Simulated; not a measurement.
Geometry relaxation, with input and output: Ti$_{3}$Si$_{6}$Br (part 1 of 2)

Ti$_{3}$Si$_{6}$Br (slab, 10 atoms in the cell), computed with DFT PBE+D3(BJ), scalar-relativistic, plane waves, PAW, no spin polarisation.

The structure derives from an entry of the Crystallography Open Database. The input holds or restrains some coordinates. Forces given for the steps count only the free coordinates. It belongs to a series of runs on one base structure; here: Br put at a top Ti site.

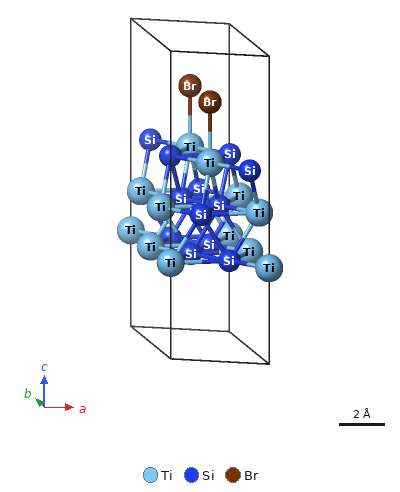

*The starting structure (ball-and-stick view of the 1 × 2 repeat of the cell, with the vacuum cut short, seen slightly off an axis). An atom can appear more than once, as a periodic image.*

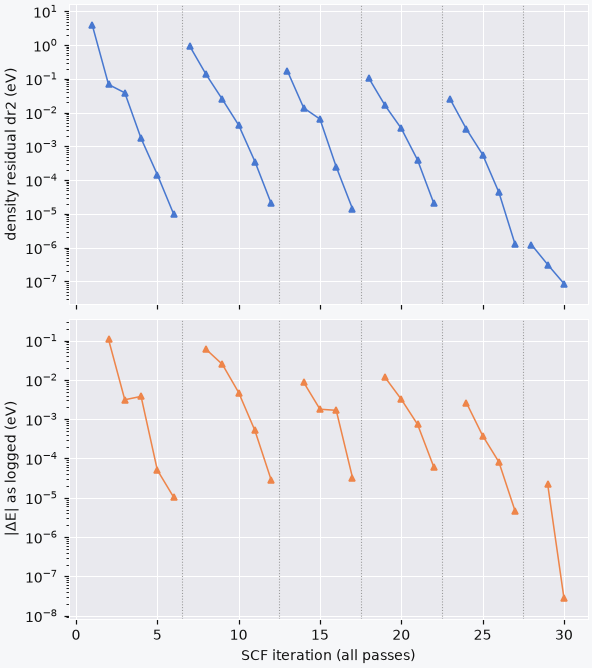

*Convergence of the self-consistent field: density residual dr2 and size of the energy change against the SCF iteration. The dotted lines part the SCF passes of the relaxation: geometry steps, rejected trials and re-solves on a re-selected basis.*

The 6 passes take 3 to 6 iterations each, 30 in all.

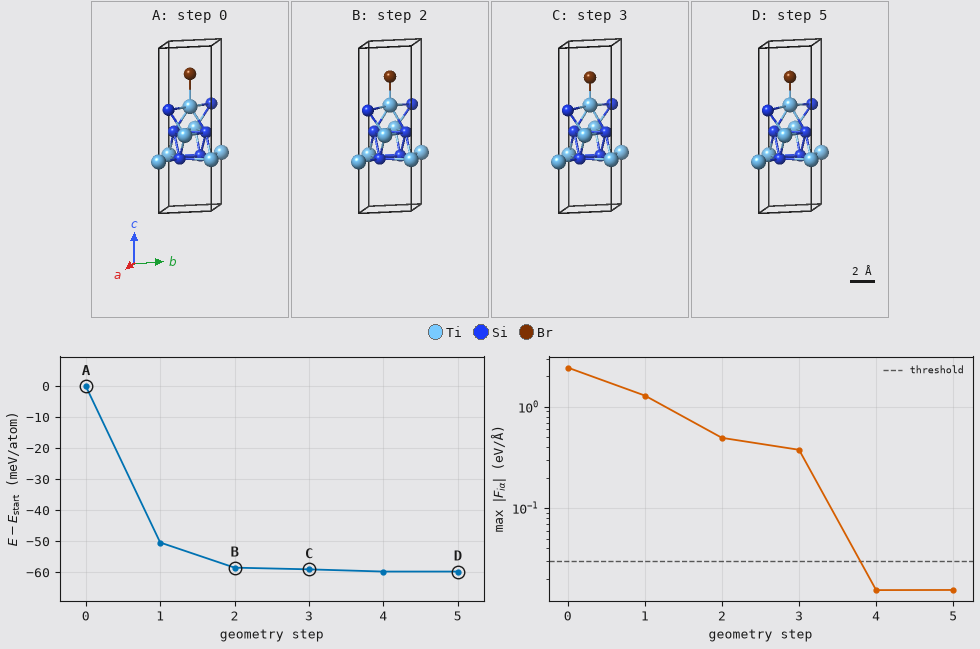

*Frames of the restrained relaxation (ball-and-stick view of the cell of the calculation, with the vacuum cut short, seen slightly off an axis) above the curves, on which the letters mark them (the first geometry is step 0 here and step 1 in the log).*

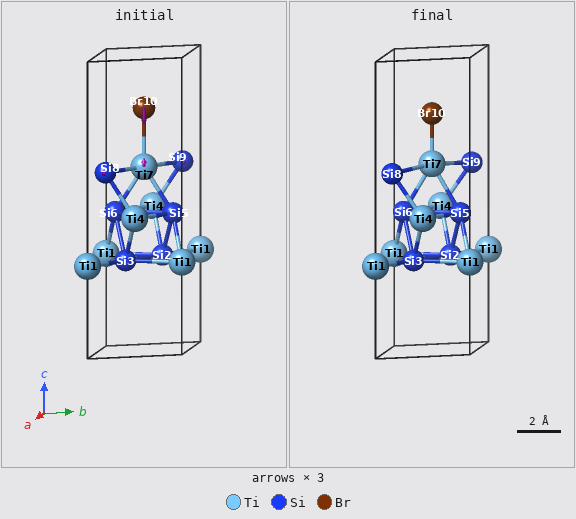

*Before (left) and after (right) the restrained relaxation, at one scale (ball-and-stick view of the cell of the calculation, with the vacuum cut short, seen slightly off an axis). The pink arrows give the displacements, magnified 3 times.*

Br10 moves most: 0.27 Å. Largest moves by element: Br 0.27 Å, Ti 0.14 Å, Si 0.08 Å. The cell doesn't change. Among the contacts that change: Ti7–Br10 2.800 → 2.391 Å, Si8–Si9 2.803 → 2.925 Å, Si5–Ti7 2.576 → 2.679 Å, Si5–Si8 2.524 → 2.456 Å. The energy falls by 59.7 meV per atom in 5 geometry steps. The largest force component goes from 2.4 to 0.016 eV/Å. (Atoms are counted from 1 in the order of the input.)

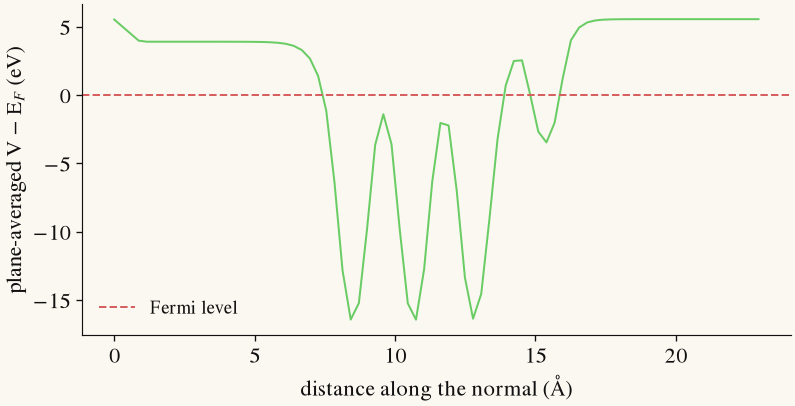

*Plane average of the electrostatic potential energy of an electron across the cell, from the Fermi level.*

The vacuum level lies 5.55 eV above the Fermi level on the upper side and 3.90 eV on the lower.

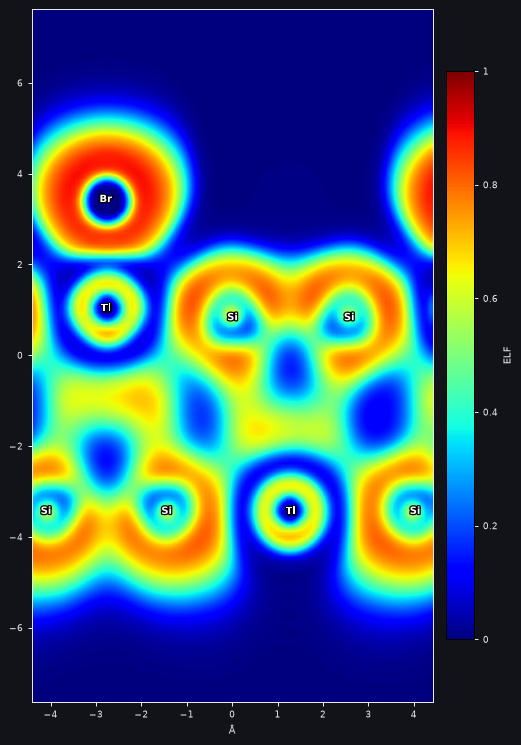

*Electron localisation function on the (110) plane of the calculation cell, a cut from vacuum to vacuum.*

Atoms in the plane: Ti, Si and Br. Ti–Br (2.39 Å): the ELF is about 0.50 at the midpoint. Si–Si (2.66 Å): the ELF peaks at about 0.65 between the atoms. The strong features right at Ti lie inside the PAW spheres (semicore, d or f shells) and say nothing about bonding. The fields are those of the smooth PAW valence density.

The input that produced these results follows, with the program's output.

## Input
```yaml
crystal:
  lattice:
    - [4.7035829146, 0.0, 0.0]
    - [-2.3206826688, 4.091225267, 0.0]
    - [0.0, 0.0, 23.2307305588]
  atoms:
    - { symbol: Ti, position: [0.0, 0.0, 0.3658946488] }
    - { symbol: Si, position: [0.3365450034, 0.6634549966, 0.3658946488] }
    - { symbol: Si, position: [0.6634549966, 0.3365450034, 0.3658946488] }
    - { symbol: Ti, position: [0.0, 0.5, 0.4593700652] }
    - { symbol: Si, position: [0.6601472108, 0.8387745703, 0.4588897013] }
    - { symbol: Si, position: [0.3398527892, 0.1612254297, 0.4588897013] }
    - { symbol: Ti, position: [0.5, 0.5, 0.5523307514] }
    - { symbol: Si, position: [0.8337166817, 0.1574882971, 0.551849631] }
    - { symbol: Si, position: [0.1662833183, 0.8425117029, 0.551849631] }
    - { symbol: Br, position: [0.5, 0.5, 0.6728607534] }
basis:
  ecutwfc: 420
kpoints:
  mp_grid: { grid: [7, 7, 1] }
hamiltonian:
  xc: pbe
  dispersion: d3bj
scf:
  occupations: { method: gaussian, width: 0.1 }
output:
  forces: true
  eigenvalues: true
  write_density: true
  write_potential: true
  elf: true
  volumetric_format: npy
relax:
  adjacent_minimum: "off"
  f_tol: 0.03
  max_steps: 70
  constraints: [{ sites: [0, 1, 2] }]
efield:
  axis: 3
  dipole_correction: true
  ramp_width: 0.04
```

Launched with:
```bash
dft run input.yaml --threads 1 --pin off --max-ram 2560MiB --backend cpu --events-out ev --progress --plain --runs-dir out
```

## The program's output
```
Engine: dft, x86_64-unknown-linux-gnu
Pseudopotentials: kind: paw
Pseudopotential: Ti, paw, valence charge 12, recommended cutoff 420 eV (normal), Ti.paw
Pseudopotential: Si, paw, valence charge 4, recommended cutoff 420 eV (normal), Si.paw
Pseudopotential: Br, paw, valence charge 7, recommended cutoff 420 eV (normal), Br.paw
Functional definition: PBE
  parameter kappa = 0.804
  parameter beta = 0.06672455060314922
  exchange = pbe_x(kappa = kappa, mu = beta*pi^2/3)
  correlation = pbe_c(beta = beta)
Crystal: 10 atoms, lattice volume = 447.039 Å³
Basis set: ecut = 420 eV, 8691 PW (Γ), exchange–correlation on 64×64×320 points (8 copies of the dense FFT grid, shifted against one another)
Bands: 44, of which v1, the nominal top of the filled ones, is band 34 counted from 1 (33 counted from 0)
Symmetry: 2 space group operations
Space group: P2 (ITA 3), of the structure as read, at distance tolerance 7.6e-5 Å
k-points: 25 of 49
Non-local potential: Ti, projectors of the file, l = 0: 3, l = 1: 2, l = 2: 3, l = 3: 1
Non-local potential: Si, projectors of the file, l = 0: 2, l = 1: 2, l = 2: 2
Non-local potential: Br, projectors of the file, l = 0: 2, l = 1: 2, l = 2: 2
PAW form: soft (Blöchl's): semilocal exchange-correlation on the pseudo side does not see the compensation charge
PAW one-centre angular grid: Ti, 590 points (default); XC on 64 Gauss nodes
PAW one-centre angular grid: Si, 110 points (default); XC on 64 Gauss nodes
PAW one-centre angular grid: Br, 110 points (default); XC on 64 Gauss nodes
Initial density: superposition of atomic densities (neutral atoms: chi_scale 0, normalization atom), corrected by the library's trained network
Initial wavefunctions: pseudopotential atomic-orbital guess
Functional: x = pbe(κ = 0.804, μ = 0.2195149727645171), c = pbe(β = 0.06672455060314922)
SCF iter   1: F=—  HF=-14102.607772 eV  |F-HF|=—  |Δ(HF+E_count)|=         —  Δρ=8.59e-3  dr2=3.92e0  ethr=1.77e-3  p=-0.366 e·Å  D=-1.48e-1 V/Å  ΔV_dip=3.44 eV  dr2_dipole=1.84e0  V_vac-E_F(+/−)=7.27/3.83 eV  ⟨swp⟩=10.6  Hψ=6424  notcnv=0
efield: sawtooth ramp at fractional position 0.9994 (placed from the atoms, in the widest stretch of the axis that holds none; the zero of the levels goes with the place), width 0.0400; the density the first Hamiltonian is built on has a dipole p = -0.366 e·Å; the dipole correction subtracts the counter field D = -1.48e-1 V/Å, which shifts the + side's vacuum level by +3.44 eV against the − side's; the planar-averaged density in the ramp window peaks in size at 1.4e-5 e/Å³
preconditioner: auto → LDOS  [metal: Δε(μ)=0.004 eV  Ē_g=5.754 eV  σ=0.100 eV  W_gap=0.02  n_scr=68 (ndim 8)  ℏωp=11.5 eV  f_vac=0.549  D(μ)=7.57/eV (n_scr^D=54)  β→1.0]
SCF iter   2: F=—  HF=-14102.500325 eV  |F-HF|=—  |Δ(HF+E_count)|=   1.07e-1  Δρ=2.96e-3  dr2=6.83e-2  ethr=1.77e-3  p=-0.302 e·Å  D=-1.22e-1 V/Å  ΔV_dip=2.84 eV  dr2_dipole=1.45e-2  V_vac-E_F(+/−)=6.67/3.83 eV  ⟨swp⟩=2.1  Hψ=1391  notcnv=0  defer=53
SCF iter   3: F=—  HF=-14102.497207 eV  |F-HF|=—  |Δ(HF+E_count)|=   3.12e-3  Δρ=1.51e-3  dr2=3.87e-2  ethr=1.02e-4  p=-0.308 e·Å  D=-1.24e-1 V/Å  ΔV_dip=2.89 eV  dr2_dipole=1.50e-2  V_vac-E_F(+/−)=6.77/3.87 eV  ⟨swp⟩=3.2  Hψ=2190  notcnv=0  defer=92
SCF iter   4: F=—  HF=-14102.493411 eV  |F-HF|=—  |Δ(HF+E_count)|=   3.80e-3  Δρ=3.18e-4  dr2=1.73e-3  ethr=5.78e-5  p=-0.296 e·Å  D=-1.20e-1 V/Å  ΔV_dip=2.79 eV  dr2_dipole=3.41e-4  V_vac-E_F(+/−)=6.67/3.89 eV  ⟨swp⟩=2.3  Hψ=1373  notcnv=0  defer=92
SCF iter   5: F=—  HF=-14102.493462 eV  |F-HF|=—  |Δ(HF+E_count)|=   5.07e-5  Δρ=1.09e-4  dr2=1.46e-4  ethr=2.58e-6  p=-0.296 e·Å  D=-1.20e-1 V/Å  ΔV_dip=2.78 eV  dr2_dipole=1.59e-5  V_vac-E_F(+/−)=6.68/3.90 eV  ⟨swp⟩=2.9  Hψ=1800  notcnv=0  defer=81
SCF iter   6: F=-14102.493451 eV  HF=-14102.493451 eV  |F-HF|=2.31e-7  |Δ(HF+E_count)|=   1.04e-5  Δρ=3.54e-5  dr2=9.98e-6  ethr=3.36e-8  p=-0.295 e·Å  D=-1.19e-1 V/Å  ΔV_dip=2.77 eV  dr2_dipole=2.40e-7  V_vac-E_F(+/−)=6.67/3.90 eV  ⟨swp⟩=25.4  Hψ=14534  notcnv=0
SCF 1 converged in 6 iterations: F = -14102.493451 eV  dr2 = 9.98e-6
  Residual-converged pass: ⟨swp⟩=1.0  Hψ=1201  notcnv=0  max |occ|·‖R‖ = 7.0e-9 eV (tolerance 1.0e-8 eV)  dr2=9.98e-6  dr2_onsite=2.38e-7  max |Δocc| = 6.9e-11
  greatest PAW one-centre occupation: 0.999 electrons in one spin orbital (limit 2), on the Ti atom at site 6 (counted from 0), in its partial waves of l = 0
relax step   1: F+E_penalty+E_count = -14102.49345110 eV  Δ(F+E_penalty+E_count) = +0.000e0 eV  max|allowed force component| = 2.441e0 eV/Å  Δτ_max = 0.0000 Å  (6 SCF iters, dr2 threshold 2.25e-5 eV, accepted)
Initial density: handed on by an earlier stage of this run
Initial wavefunctions: those handed on with the density
iter 1 solved again at ethr=1.37e-3 eV; its pass at ethr=3.10e-3 eV (dr2=9.17e-1 eV) is discarded
SCF iter   1: F=—  HF=-14103.086871 eV  |F-HF|=—  |Δ(HF+E_count)|=         —  Δρ=5.58e-3  dr2=9.21e-1  ethr=1.37e-3  p=-0.295 e·Å  D=-1.19e-1 V/Å  ΔV_dip=2.77 eV  dr2_dipole=3.91e-1  V_vac-E_F(+/−)=6.60/3.83 eV  ⟨swp⟩=1.0  Hψ=4200  notcnv=0  defer=93
efield: sawtooth ramp at fractional position 0.9994 (handed on by an earlier solve), width 0.0400; the density the first Hamiltonian is built on has a dipole p = -0.295 e·Å; the dipole correction subtracts the counter field D = -1.19e-1 V/Å, which shifts the + side's vacuum level by +2.77 eV against the − side's; the planar-averaged density in the ramp window peaks in size at 1.2e-6 e/Å³
preconditioner: auto → LDOS  [metal: Δε(μ)=0.022 eV  Ē_g=5.926 eV  σ=0.100 eV  W_gap=0.12  n_scr=68 (ndim 8)  ℏωp=11.5 eV  f_vac=0.555  D(μ)=7.15/eV (n_scr^D=42)  β→1.0]
SCF iter   2: F=—  HF=-14103.027115 eV  |F-HF|=—  |Δ(HF+E_count)|=   5.98e-2  Δρ=3.28e-3  dr2=1.35e-1  ethr=1.37e-3  p=-0.202 e·Å  D=-8.19e-2 V/Å  ΔV_dip=1.90 eV  dr2_dipole=1.52e-3  V_vac-E_F(+/−)=5.78/3.88 eV  ⟨swp⟩=2.1  Hψ=1456  notcnv=0  defer=93
SCF iter   3: F=—  HF=-14103.002352 eV  |F-HF|=—  |Δ(HF+E_count)|=   2.48e-2  Δρ=1.27e-3  dr2=2.47e-2  ethr=2.02e-4  p=-0.235 e·Å  D=-9.50e-2 V/Å  ΔV_dip=2.21 eV  dr2_dipole=5.45e-3  V_vac-E_F(+/−)=6.10/3.90 eV  ⟨swp⟩=2.8  Hψ=1998  notcnv=0  defer=95
SCF iter   4: F=—  HF=-14102.997584 eV  |F-HF|=—  |Δ(HF+E_count)|=   4.77e-3  Δρ=3.60e-4  dr2=4.28e-3  ethr=3.69e-5  p=-0.224 e·Å  D=-9.08e-2 V/Å  ΔV_dip=2.11 eV  dr2_dipole=1.59e-3  V_vac-E_F(+/−)=6.01/3.90 eV  ⟨swp⟩=2.8  Hψ=1792  notcnv=0  defer=95
SCF iter   5: F=—  HF=-14102.997069 eV  |F-HF|=—  |Δ(HF+E_count)|=   5.15e-4  Δρ=1.19e-4  dr2=3.56e-4  ethr=6.39e-6  p=-0.219 e·Å  D=-8.88e-2 V/Å  ΔV_dip=2.06 eV  dr2_dipole=1.24e-4  V_vac-E_F(+/−)=5.97/3.90 eV  ⟨swp⟩=2.0  Hψ=1338  notcnv=0  defer=95
SCF iter   6: F=-14102.997027 eV  HF=-14102.997040 eV  |F-HF|=1.33e-5  |Δ(HF+E_count)|=   2.84e-5  Δρ=3.83e-5  dr2=2.05e-5  ethr=1.49e-7  p=-0.218 e·Å  D=-8.83e-2 V/Å  ΔV_dip=2.05 eV  dr2_dipole=1.84e-6  V_vac-E_F(+/−)=5.95/3.90 eV  ⟨swp⟩=27.4  Hψ=14781  notcnv=0
SCF 2 converged in 6 iterations: F = -14102.997027 eV  dr2 = 2.05e-5
  Residual-converged pass: ⟨swp⟩=1.1  Hψ=1202  notcnv=0  max |occ|·‖R‖ = 7.0e-9 eV (tolerance 1.0e-8 eV)  dr2=2.05e-5  dr2_onsite=3.69e-7  max |Δocc| = 6.1e-11
relax step   2: F+E_penalty+E_count = -14102.99702701 eV  Δ(F+E_penalty+E_count) = -5.036e-1 eV  max|allowed force component| = 1.293e0 eV/Å  Δτ_max = 0.1947 Å  (6 SCF iters, dr2 threshold 1.00e-4 eV, accepted)
SCF iter   1: F=—  HF=-14103.090099 eV  |F-HF|=—  |Δ(HF+E_count)|=         —  Δρ=2.40e-3  dr2=1.71e-1  ethr=2.87e-3  p=-0.218 e·Å  D=-8.83e-2 V/Å  ΔV_dip=2.05 eV  dr2_dipole=7.23e-2  V_vac-E_F(+/−)=5.93/3.88 eV  ⟨swp⟩=4.0  Hψ=2115  notcnv=0  defer=95
efield: sawtooth ramp at fractional position 0.9994 (handed on by an earlier solve), width 0.0400; the density the first Hamiltonian is built on has a dipole p = -0.218 e·Å; the dipole correction subtracts the counter field D = -8.83e-2 V/Å, which shifts the + side's vacuum level by +2.05 eV against the − side's; the planar-averaged density in the ramp window peaks in size at 1.7e-6 e/Å³
preconditioner: auto → LDOS  [metal: Δε(μ)=0.007 eV  Ē_g=6.051 eV  σ=0.100 eV  W_gap=0.04  n_scr=68 (ndim 8)  ℏωp=11.5 eV  f_vac=0.558  D(μ)=7.35/eV (n_scr^D=42)  β→1.0]
SCF iter   2: F=—  HF=-14103.081462 eV  |F-HF|=—  |Δ(HF+E_count)|=   8.64e-3  Δρ=1.13e-3  dr2=1.38e-2  ethr=2.55e-4  p=-0.188 e·Å  D=-7.63e-2 V/Å  ΔV_dip=1.77 eV  dr2_dipole=2.24e-4  V_vac-E_F(+/−)=5.67/3.90 eV  ⟨swp⟩=2.4  Hψ=1782  notcnv=0  defer=95
SCF iter   3: F=—  HF=-14103.079673 eV  |F-HF|=—  |Δ(HF+E_count)|=   1.79e-3  Δρ=7.02e-4  dr2=6.44e-3  ethr=2.06e-5  p=-0.201 e·Å  D=-8.15e-2 V/Å  ΔV_dip=1.89 eV  dr2_dipole=1.05e-3  V_vac-E_F(+/−)=5.80/3.90 eV  ⟨swp⟩=3.0  Hψ=2193  notcnv=0  defer=95
SCF iter   4: F=—  HF=-14103.077997 eV  |F-HF|=—  |Δ(HF+E_count)|=   1.68e-3  Δρ=1.17e-4  dr2=2.48e-4  ethr=9.61e-6  p=-0.194 e·Å  D=-7.85e-2 V/Å  ΔV_dip=1.82 eV  dr2_dipole=5.87e-5  V_vac-E_F(+/−)=5.73/3.90 eV  ⟨swp⟩=2.8  Hψ=1767  notcnv=0  defer=95
SCF iter   5: F=-14103.077959 eV  HF=-14103.077964 eV  |F-HF|=5.07e-6  |Δ(HF+E_count)|=   3.25e-5  Δρ=4.57e-5  dr2=1.42e-5  ethr=1.49e-7  p=-0.193 e·Å  D=-7.82e-2 V/Å  ΔV_dip=1.82 eV  dr2_dipole=9.49e-8  V_vac-E_F(+/−)=5.72/3.90 eV  ⟨swp⟩=26.0  Hψ=14378  notcnv=0
SCF 3 converged in 5 iterations: F = -14103.077959 eV  dr2 = 1.42e-5
  Residual-converged pass: ⟨swp⟩=1.0  Hψ=1201  notcnv=0  max |occ|·‖R‖ = 7.1e-9 eV (tolerance 1.0e-8 eV)  dr2=1.42e-5  dr2_onsite=5.54e-7  max |Δocc| = 1.4e-10
relax step   3: F+E_penalty+E_count = -14103.07795935 eV  Δ(F+E_penalty+E_count) = -8.093e-2 eV  max|allowed force component| = 4.941e-1 eV/Å  Δτ_max = 0.0567 Å  (5 SCF iters, dr2 threshold 1.00e-4 eV, accepted)
```

Cost: the PBE+D3(BJ) relaxation behind this (10 atoms in its input) took 6.1 min on one thread of Intel Xeon Platinum 8488C (Sapphire Rapids), with a peak memory of 0.8 GiB. The host was shared with other jobs. The program was a development build.
